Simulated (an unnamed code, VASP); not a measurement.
**Cross-check of BaS between VASP and the unnamed code**

Wanted: the spread between two codes on one cell, functional and k mesh.

Main program and level: unnamed code; plane waves, with VASP 6.6.1 beside it; band structure at HSE06.

## 1. Starting point

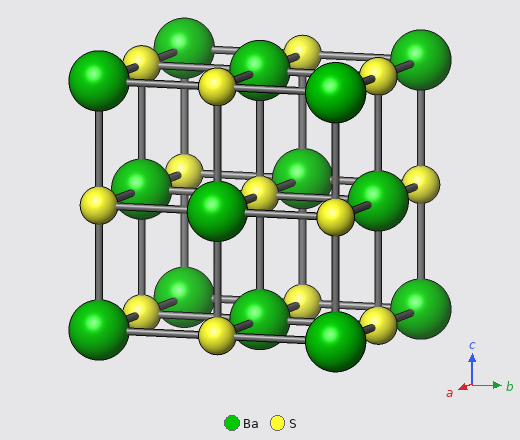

The cell as given, slightly off an axis (barium green, sulfur yellow). This picture shows the conventional cell, with its axes. Some periodic images of atoms are drawn too.

As a file:

```cif
data_structure
_symmetry_space_group_name_H-M 'Fm-3m'
_symmetry_Int_Tables_number 225
_cell_length_a 6.3875
_cell_length_b 6.3875
_cell_length_c 6.3875
_cell_angle_alpha 90.000
_cell_angle_beta 90.000
_cell_angle_gamma 90.000
_cell_volume 260.61
loop_
_atom_site_label
_atom_site_type_symbol
_atom_site_symmetry_multiplicity
_atom_site_Wyckoff_symbol
_atom_site_fract_x
_atom_site_fract_y
_atom_site_fract_z
_atom_site_occupancy
Ba1 Ba 4 a 0.00000 0.00000 0.00000 1
S1 S 4 b 0.50000 0.00000 0.00000 1
```

## 2. The unnamed code: band structure, HSE06

The unnamed code runs on its default PAW (the set named soft_2) files.

Levels along a path test the potential and the projectors away from the mesh points.

Input file input.yaml:

```yaml
crystal:
  lattice:
    - [0.0, 3.19375, 3.19375]
    - [3.19375, 0.0, 3.19375]
    - [3.19375, 3.19375, 0.0]
  atoms:
    - { symbol: Ba, position: [0.0, 0.0, 0.0] }
    - { symbol: S, position: [0.5, 0.5, 0.5] }
hamiltonian:
  xc: { exchange: pbe, correlation: pbe, exx: { coeff: 0.25, omega: 0.2 } }
  pseudopotentials: { kind: paw }
kpoints:
  mp_grid: { grid: [4, 4, 4] }
  band_path:
    path:
      - [0.0, 0.0, 0.0]
      - [0.5, 0.0, 0.5]
      - [0.5, 0.22222, 0.72222]
      - [0.40278, 0.34722, 0.75]
      - [0.125, 0.125, 0.25]
      - [0.27778, 0.27778, 0.27778]
      - [0.55556, 0.38889, 0.55556]
      - [0.58333, 0.25, 0.66667]
      - [0.5, 0.30556, 0.69444]
      - [0.48611, 0.48611, 0.52778]
      - [0.625, 0.25, 0.625]
      - [0.5, 0.0, 0.5]
    npoints: 1
scf:
  occupations: { method: gaussian, width: 0.03 }
  n_extra_bands: 7
output:
  forces: true
  stress: true
  eigenvalues: true
```

Command:

```console
$ dft run input.yaml --threads 4 --pin off --max-ram 9216MiB --backend cpu --events-out ev --progress --plain --runs-dir out
```

Numbers of over 12 decimals in the logs are rounded to 6 here.

What it wrote:

```text
Warning: output.stress: scf.convergence.dr2_threshold = 1e-7 eV (the SCF's general default) is looser than the 2e-10 eV advised for a printed stress (1e-10 eV for each atom of the cell: 2). What an SCF threshold leaves in a stress goes as its square root, and in the free energy as the threshold itself, and one threshold admits the most on a small cell: [figures from the program's tests cut] Set scf.convergence.dr2_threshold to 2e-10 eV or tighter. The threshold is an SCF's pass mark: one that does not reach it within its budget of iterations ends unconverged, or closes short of it on a stop that the run arms, and scf.convergence.dr2_threshold's page says what that costs each kind of run
Warning: output.stress: scf.exx.energy_threshold = 1e-6 eV is looser than the 2e-8 eV advised for a stress under a hybrid functional (1e-8 eV for each atom of the cell: 2). Every SCF of the exchange loop can meet its threshold on dr2 while the loop round them stops early: no threshold on dr2 bounds what that leaves in the stress. Set scf.exx.energy_threshold to 2e-8 eV or tighter. The threshold is the loop's pass mark: a loop that does not reach it within its budget of cycles ends unconverged, and scf.exx.energy_threshold's page has the law
scf.n_extra_bands = 7 over 8 filled bands (N_el = 16.0): the run solves 15 bands
Engine: dft, aarch64-unknown-linux-gnu
Pseudopotentials: kind: paw
Pseudopotential: Ba, paw, valence charge 10, recommended cutoff 420 eV (normal), Ba.paw
Pseudopotential: S, paw, valence charge 6, recommended cutoff 420 eV (normal), S.paw
Functional definition: unnamed
  parameter a_1 = 0.25
  parameter omega_1 = 0.2/angstrom
  exchange = pbe_x + (-a_1)*pbe_x_sr(omega_1) + a_1*exact_x_sr(omega_1)
  correlation = pbe_c
Crystal: 2 atoms, lattice volume = 65.153 Å³
Basis set: ecut = 420 eV, 1243 PW (Γ), exchange–correlation on 64×64×64 points (8 copies of the dense FFT grid, shifted against one another)
Bands: 15, of which v1, the nominal top of the filled ones, is band 8 counted from 1 (7 counted from 0)
Symmetry: 48 space group operations
Space group: Fm-3m (ITA 225), of the structure as read, at distance tolerance 4.0e-5 Å
k-points: 8 of 64
Non-local potential: Ba, projectors of the file, l = 0: 3, l = 1: 2, l = 2: 2, l = 3: 2
Non-local potential: S, projectors of the file, l = 0: 2, l = 1: 2, l = 2: 2
PAW form: soft (Blöchl's): semilocal exchange-correlation on the pseudo side does not see the compensation charge
PAW frozen core: Ba, regenerated for the run's functional, and the local potential with it (the file was generated under x = pbe(κ = 0.804, μ = 0.219515), c = pbe(β = 0.066725))
PAW frozen core: S, regenerated for the run's functional, and the local potential with it (the file was generated under x = pbe(κ = 0.804, μ = 0.219515), c = pbe(β = 0.066725))
PAW one-centre angular grid: Ba, 194 points (default); XC on 64 Gauss nodes
PAW one-centre angular grid: S, 110 points (default); XC on 64 Gauss nodes
Initial density: superposition of atomic densities (neutral atoms: chi_scale 0, normalization atom), corrected by the library's trained network
Initial wavefunctions: pseudopotential atomic-orbital guess
Functional: x = pbe(κ = 0.804, μ = 0.219515), c = pbe(β = 0.066725), warm-up for x = pbe(κ = 0.804, μ = 0.219515) + 0.25 (exact − pbe) at short range (hse, ω = 0.2 Å⁻¹), c = pbe(β = 0.066725)
SCF iter   1: F=—  HF=-6855.855143 eV  |F-HF|=—  |Δ(HF+E_count)|=         —  Δρ=1.15e-3  dr2=1.70e-3  ethr=1.77e-3  ⟨swp⟩=14.4  Hψ=798  notcnv=0
preconditioner: auto → none  [insulator: Δε(μ)=2.167 eV  Ē_g=13.040 eV  σ=0.030 eV  W_gap=1.00  n_scr=14 (ndim 8)  ℏωp=17.2 eV  f_vac=0.000  D(μ)=0.00/eV (n_scr^D=0)]
SCF iter   2: F=-6855.855015 eV  HF=-6855.855141 eV  |F-HF|=1.26e-4  |Δ(HF+E_count)|=   1.85e-6  Δρ=4.34e-4  dr2=1.81e-4  ethr=1.06e-5  ⟨swp⟩=5.9  Hψ=412  notcnv=0  defer=6
SCF 1 stopped early in 2 iterations: F = -6855.855015 eV  dr2 = 1.81e-4
  greatest PAW one-centre occupation: 0.955 electrons in one spin orbital (limit 2), on the Ba atom at site 0 (counted from 0), in its partial waves of l = 0
Initial density: handed on by an earlier stage of this run
Initial wavefunctions: those handed on with the density
Functional: x = pbe(κ = 0.804, μ = 0.219515) + 0.25 (exact − pbe) at short range (hse, ω = 0.2 Å⁻¹), c = pbe(β = 0.066725)
Exchange kernel: α = 0.2500, screened, ω = 0.2000 Å⁻¹, Wigner–Seitz truncation, v(0) = 1119.4190 eV·Å³, q-mesh 4×4×4, nearest image of the exchange supercell L = 18.07 Å, pair-density grid 18×18×18, without the augmentation charges, whose exchange is taken in its separable form by FFT convolution over the k-point mesh (sized by the pseudopotential files, 25×25×25 at the most), smooth part of the exact exchange by density-matrix convolution
Frozen-core exchange: fock
SCF iter   1: F=—  HF=-6861.473166 eV  |F-HF|=—  |Δ(HF+E_count)|=         —  Δρ=2.93e-3  dr2=1.15e-2  ethr=1.13e-5  ⟨swp⟩=9.5  Hψ=663  notcnv=0
preconditioner: auto → none  [insulator: Δε(μ)=3.181 eV  Ē_g=14.826 eV  σ=0.030 eV  W_gap=1.00  n_scr=14 (ndim 8)  ℏωp=17.2 eV  f_vac=0.000  D(μ)=0.00/eV (n_scr^D=0)]
SCF iter   2: F=—  HF=-6861.469384 eV  |F-HF|=—  |Δ(HF+E_count)|=   3.78e-3  Δρ=1.35e-3  dr2=1.23e-3  ethr=1.13e-5  ⟨swp⟩=4.1  Hψ=405  notcnv=0
SCF iter   3: F=—  HF=-6861.471991 eV  |F-HF|=—  |Δ(HF+E_count)|=   2.61e-3  Δρ=7.29e-4  dr2=3.41e-4  ethr=6.02e-6  ⟨swp⟩=5.0  Hψ=318  notcnv=0  defer=4
SCF iter   4: F=—  HF=-6861.471922 eV  |F-HF|=—  |Δ(HF+E_count)|=   6.90e-5  Δρ=2.86e-4  dr2=6.11e-5  ethr=2.05e-6  ⟨swp⟩=3.0  Hψ=205  notcnv=0
iter 5 solved again at ethr=2.50e-9 eV; its pass at ethr=3.00e-7 eV (dr2=3.99e-7 eV) is discarded
SCF iter   5: F=—  HF=-6861.471920 eV  |F-HF|=—  |Δ(HF+E_count)|=   1.53e-6  Δρ=2.88e-5  dr2=9.70e-6  ethr=2.50e-9  ⟨swp⟩=5.0  Hψ=641  notcnv=0
eigensolver tolerance schedule calibrated: the retry pair's looser diagonalisation under-reported the residual by θ = 0.26 (0.13/decade); ethr = c·dr2/N_el runs at the constant in force after the calibration composes with the one it found (an armed cap, an earlier calibration), c = 6.3e-2
SCF iter   6: F=—  HF=-6861.471976 eV  |F-HF|=—  |Δ(HF+E_count)|=   5.57e-5  Δρ=8.39e-5  dr2=1.01e-5  ethr=2.13e-9  ⟨swp⟩=6.0  Hψ=427  notcnv=0  defer=3
SCF iter   7: F=-6861.471972 eV  HF=-6861.471972 eV  |F-HF|=7.11e-9  |Δ(HF+E_count)|=   3.18e-6  Δρ=1.05e-5  dr2=4.54e-7  ethr=2.13e-9  ⟨swp⟩=5.2  Hψ=279  notcnv=0
SCF 2 stopped early in 7 iterations: F = -6861.471972 eV  dr2 = 4.54e-7
  greatest PAW one-centre occupation: 0.956 electrons in one spin orbital (limit 2), on the Ba atom at site 0 (counted from 0), in its partial waves of l = 0
hybrid outer 1: dexx = +3.088e-3 eV, tail = 3.98e-6 eV
Exchange kernel: α = 0.2500, screened, ω = 0.2000 Å⁻¹, Wigner–Seitz truncation, v(0) = 1119.4190 eV·Å³, q-mesh 4×4×4, nearest image of the exchange supercell L = 18.07 Å, pair-density grid 18×18×18, without the augmentation charges, whose exchange is taken in its separable form by FFT convolution over the k-point mesh (sized by the pseudopotential files, 25×25×25 at the most), smooth part of the exact exchange by density-matrix convolution
Frozen-core exchange: fock
SCF iter   1: F=—  HF=-6861.471953 eV  |F-HF|=—  |Δ(HF+E_count)|=         —  Δρ=1.87e-5  dr2=1.51e-7  ethr=1.24e-7  ⟨swp⟩=7.4  Hψ=394  notcnv=0
preconditioner: auto → none  [insulator: Δε(μ)=3.134 eV  Ē_g=14.817 eV  σ=0.030 eV  W_gap=1.00  n_scr=14 (ndim 8)  ℏωp=17.2 eV  f_vac=0.000  D(μ)=0.00/eV (n_scr^D=0)]
SCF iter   2: F=—  HF=-6861.471953 eV  |F-HF|=—  |Δ(HF+E_count)|=   2.57e-8  Δρ=7.85e-6  dr2=2.29e-8  ethr=5.64e-10  ⟨swp⟩=4.2  Hψ=268  notcnv=0
SCF iter   3: F=-6861.471953 eV  HF=-6861.471953 eV  |F-HF|=1.35e-9  |Δ(HF+E_count)|=   4.49e-8  Δρ=1.42e-6  dr2=1.86e-9  ethr=5.79e-11  ⟨swp⟩=5.2  Hψ=354  notcnv=0  defer=3
SCF 3 converged in 3 iterations: F = -6861.471953 eV  dr2 = 1.86e-9
  Residual-converged pass: ⟨swp⟩=3.1  Hψ=219  notcnv=0  max |occ|·‖R‖ = 2.2e-6 eV (tolerance 2.4e-6 eV)  dr2=1.85e-9  dr2_onsite=1.39e-10  max |Δocc| = 0.0e0
hybrid outer 2: dexx = +6.704e-8 eV, tail = 5.41e-9 eV, Δε = 5.98e-4 eV (about 2.35e-5 eV left of the loop's levels)
NSCF: frozen V_eff on 12 k-points
hybrid SCF converged: 2 outer / 10 inner (+2 warm-up), last move |dexx| = 6.70e-8 eV, tail = 5.41e-9 eV
Stability not checked: this state was not tested for a lower state beside it, because the functional holds exact exchange (a hybrid, or Hartree-Fock), whose exchange loop this test does not read (fock_operator; see scf.lower_state_search)
Free energy (F): -6861.471953 eV
Frozen-core exchange: fock
Harris-Foulkes:  -6861.471953 eV  (|F-HF|=1.35e-9)
Internal energy: -6861.471953 eV  (E = F + TS)
E sigma→0 (E₀):  -6861.471953 eV
Fermi energy:    6.699839 eV
--- Per-component energies (eV) ---
  E_band       = -71.654981
  E_kinetic    = 276.326389
  E_local      = -401.195539  (includes V_loc(G=0)·N_el)
  E_nonlocal   = 84.725396
  E_hartree    = 127.418155
  E_xc         = -214.109899
  E_vxc        = -180.662038  (∫ρ·V_xc dr)
  E_exx        = -30.606642  (= α·E_x^exact, valence–valence)
  E_paw        = -5853.550633  (= ΣΔE_a)
  E_vpaw       = -44.471895  (= ΣTr[D̂ρ^β])
  E_aug_tail   = -0.000000  (compensation charges beyond the density's cutoff)
  E_ewald      = -850.237565
  E_core_change = -0.241615  (= ΣΔE_core)
  E_smearing   = -0.000000  (= −TS)
  E_closure    = 0.000000  (closes the sum)
  Σ components = -6861.471953   (vs F -6861.471953, Δ=-9.09e-13)
--- Forces (eV/Å), atoms counted from 1 ---
  atom   1  Ba    -0.00000000    -0.00000000     0.00000000
  atom   2  S      0.00000000    -0.00000000    -0.00000000
  max |Σ_I F_I| component: 2.56e-30 eV/Å
--- Stress (GPa, compression-positive) ---
        0.458808      -0.000000      -0.000000
       -0.000000       0.458808       0.000000
        0.000000       0.000000       0.458808
  P = ⅓ Tr σ = 0.4588 GPa (4.588 kbar)
--- Band table (eV; the first three rows and the last of 8) ---
  k-point 0: bands = [... 4 lower, -6.2391, 5.1332, 5.1332, 5.1332, 9.8215, 10.1638, 10.1638, 10.1638, ... 3 higher]
  k-point 1: bands = [... 4 lower, -5.2020, 3.9766, 4.5189, 4.5189, 10.3047, 11.0692, 11.0692, 11.6723, ... 3 higher]
  k-point 2: bands = [... 4 lower, -4.6788, 3.1351, 4.0426, 4.0426, 11.7212, 11.9485, 12.8067, 12.8067, ... 3 higher]
  k-point 7: bands = [... 4 lower, -5.3773, 3.9856, 4.6613, 4.6613, 10.4993, 10.4993, 12.7368, 13.2707, ... 3 higher]
```

Run time: 20 s. Hardware: 4 threads of Arm Neoverse V1, shared host; peak memory 0.76 GiB; 70 s of CPU time.

The column dr2 measures how far the density is from self-consistency, as an energy; F and HF (Harris–Foulkes) agree once it is small.

## 3. VASP: band structure, HSE06

The same cell, functional, mesh and smearing now go to VASP, with its own data sets and cutoff.

Lines of VASP's logs that name or quote its potential files are left out.

Input file INCAR:

```
SYSTEM = BaS
PREC = Accurate
ENCUT = 350
EDIFF = 1E-06
NELM = 100
ISMEAR = 0
SIGMA = 0.03
LREAL = .FALSE.
ALGO = Normal
LHFCALC = .TRUE.
AEXX = 0.25
GGA = PE
HFSCREEN = 0.2
LASPH = .TRUE.
NBANDS = 14
PRECFOCK = Fast
LORBIT = 11
LWAVE = .FALSE.
LCHARG = .FALSE.
KPAR = 4
```

Input file POSCAR:

```
BaS
1.0
    0.0000000000      3.1937500000      3.1937500000
    3.1937500000      0.0000000000      3.1937500000
    3.1937500000      3.1937500000      0.0000000000
Ba S
1 1
Direct
    0.0000000000      0.0000000000      0.0000000000
    0.5000000000      0.5000000000      0.5000000000
```

Input file KPOINTS:

```
Automatic mesh
0
Gamma
4 4 4
0 0 0
```

Input file KPOINTS_OPT:

```
Line mode
10
Line-mode
Reciprocal
  0.00000000   0.00000000   0.00000000 GAMMA
  0.50000000   0.00000000   0.50000000 X

  0.50000000   0.00000000   0.50000000 X
  0.50000000   0.25000000   0.75000000 W

  0.50000000   0.25000000   0.75000000 W
  0.37500000   0.37500000   0.75000000 K

  0.37500000   0.37500000   0.75000000 K
  0.00000000   0.00000000   0.00000000 GAMMA

  0.00000000   0.00000000   0.00000000 GAMMA
  0.50000000   0.50000000   0.50000000 L

  0.50000000   0.50000000   0.50000000 L
  0.62500000   0.25000000   0.62500000 U

  0.62500000   0.25000000   0.62500000 U
  0.50000000   0.25000000   0.75000000 W

  0.50000000   0.25000000   0.75000000 W
  0.50000000   0.50000000   0.50000000 L

  0.50000000   0.50000000   0.50000000 L
  0.37500000   0.37500000   0.75000000 K

  0.62500000   0.25000000   0.62500000 U
  0.50000000   0.00000000   0.50000000 X
```

Potentials, in the order of the species: Ba_sv and S (PBE family, release 64).

Command:

```console
$ mpirun -np 4 vasp_std
```

What it wrote:

```text
[banner, memory and clock lines left out]
running    4 mpi-ranks, on    1 nodes
 distrk:  each k-point on    1 cores,    4 groups
 distr:  one band on    1 cores,    1 groups

 POSCAR found type information on POSCAR BaS
 POSCAR found :  2 types and       2 ions
 LDA part: xc-table for (Slater+PW92), standard interpolation
 found WAVECAR, reading the header
 POSCAR, INCAR and KPOINTS ok, starting setup
 FFT: planning ... GRIDC
 FFT: planning ... GRID_SOFT
 FFT: planning ... GRID
 reading WAVECAR
 the WAVECAR file was read successfully
 initial charge from wavefunction
 entering main loop
       N       E                     dE             d eps       ncg     rms          rms(c)
DAV:   1    -0.115638069781E+02   -0.11564E+02   -0.47634E-01   236   0.570E+00    0.237E+00
DAV:   2    -0.115643630242E+02   -0.55605E-03   -0.20625E-02   266   0.102E+00    0.165E+00
DAV:   3    -0.115610457813E+02    0.33172E-02   -0.56251E-03   254   0.460E-01    0.107E+00
DAV:   4    -0.115609307372E+02    0.11504E-03   -0.14365E-03   266   0.212E-01    0.740E-01
DAV:   5    -0.115608191605E+02    0.11158E-03   -0.11069E-04   320   0.676E-02    0.427E-01
DAV:   6    -0.115607648280E+02    0.54332E-04   -0.37536E-05   242   0.439E-02    0.222E-01
DAV:   7    -0.115607528597E+02    0.11968E-04   -0.14847E-05   254   0.281E-02    0.111E-01
DAV:   8    -0.115607501240E+02    0.27357E-05   -0.39885E-06   254   0.164E-02    0.555E-02
DAV:   9    -0.115607499981E+02    0.12591E-06   -0.17438E-06   230   0.109E-02
   1 F= -.11560750E+02 E0= -.11560750E+02  d E =-.123005E-10
 Start KPOINTS_OPT (optional k-point list driver)
k-point batch [1-8\100]
       N       E                     dE             ncg
DAV:   1    -0.387492087550E+03   -0.16309E+04      224
DAV:   2    -0.105038336236E+04   -0.66289E+03      278
DAV:   3    -0.111342555920E+04   -0.63042E+02      276
DAV:   4    -0.111465895989E+04   -0.12334E+01      312
DAV:   5    -0.111467566558E+04   -0.16706E-01      296
DAV:   6    -0.111467582120E+04   -0.15562E-03      310
DAV:   7    -0.111467582279E+04   -0.15918E-05      230
DAV:   8    -0.111467582286E+04   -0.63562E-07      178
[...]
k-point batch [97-100\100]
       N       E                     dE             ncg
DAV:   1     0.145595732341E+04   -0.20390E+04      112
DAV:   2     0.116069140338E+04   -0.29527E+03      150
DAV:   3     0.113144854316E+04   -0.29243E+02      142
DAV:   4     0.113076021218E+04   -0.68833E+00      160
DAV:   5     0.113074310147E+04   -0.17111E-01      160
DAV:   6     0.113074259800E+04   -0.50347E-03      154
DAV:   7     0.113074258177E+04   -0.16229E-04      142
DAV:   8     0.113074258120E+04   -0.57246E-06      120
```

Hardware: 4 MPI ranks of Intel Xeon Platinum 8259CL at 2.50GHz (Skylake/Cascade Lake), shared host.

(Part 1 of 2 ends here.)

[Lines on the potential files, build, host, timing and source positions are cut from VASP's logs without a mark.]

[Logs are printed without paths, hosts, clocks, repeated set-up lines and the standing remarks that a program may print on its own settings, such as how far it seeks lower states.]

[Hosts, paths, dates, database ids (printed as entryN), source tags and the programs' standing remarks are cut or masked in the printed files.]
